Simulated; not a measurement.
# Energies of collinear orders in CrOCl

CrOCl (space group Pmmn, No. 59); a = 3.190 Å, b = 3.867 Å and c = 7.952 Å. Several collinear patterns were run to self-consistency, and a Heisenberg model was made from the exchange couplings of one of them. Level: PBE+U, with U = 3.5 eV on Cr d.

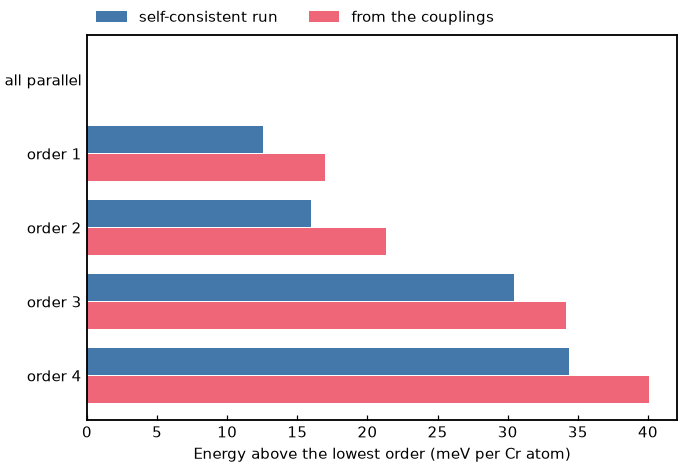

The table tells how many Cr neighbours at a given distance are antiparallel, for the strongest couplings that tell these orders apart (J in meV). Turning one neighbour from parallel to antiparallel adds 2J to the energy per atom.

| order | of 4 at 3.02 Å (J = 2.63) | of 2 at 3.19 Å (J = 1.54) | of 2 at 3.87 Å (J = 5.82) | self-consistent (meV) | from couplings (meV) |
| --- | --- | --- | --- | --- | --- |
| all parallel | 0 | 0 | 0 | 0.00 | 0.00 |
| order 1 | 2 | 2 | 0 | 12.6 | 17.0 |
| order 2 | 4 | 0 | 0 | 16.0 | 21.3 |
| order 3 | 2 | 0 | 2 | 30.5 | 34.1 |
| order 4 | 2 | 2 | 2 | 34.4 | 40.1 |

Of the five collinear orders, the one with all moments parallel is lowest. Order 4 costs the most, 34.4 meV. Other patterns weren't tried. The couplings, taken from small rotations in the lowest state, give these energies only roughly: they are off by up to 5.74 meV. Real samples order antiferromagnetically below about 13.7 K (PMC9009105), possibly in a pattern that wasn't tried here. The cell is a computed one from the Materials Project, not a measured one.

Run times and hardware (PBE+U, spin-polarised, CrClO, cutoff 420 eV), all on 4 threads of Arm Neoverse V2, shared host:

| run | atoms | k-mesh | runs | wall time |
| --- | --- | --- | --- | --- |
| SCF | 6 | 10×8×4 | 2 | 13 to 22 s each |
| SCF | 12 | 5×8×4 | 1 | 36 s |
| SCF | 12 | 10×4×4 | 1 | 17 s |
| SCF | 12 | 6×8×4 | 1 | 56 s |
| SCF, exchange couplings and bands, from a saved state | 6 | 10×8×4 | 1 | 8.7 min |

Each time is that of one step. Some steps read the files of earlier runs, which need not all be listed here.
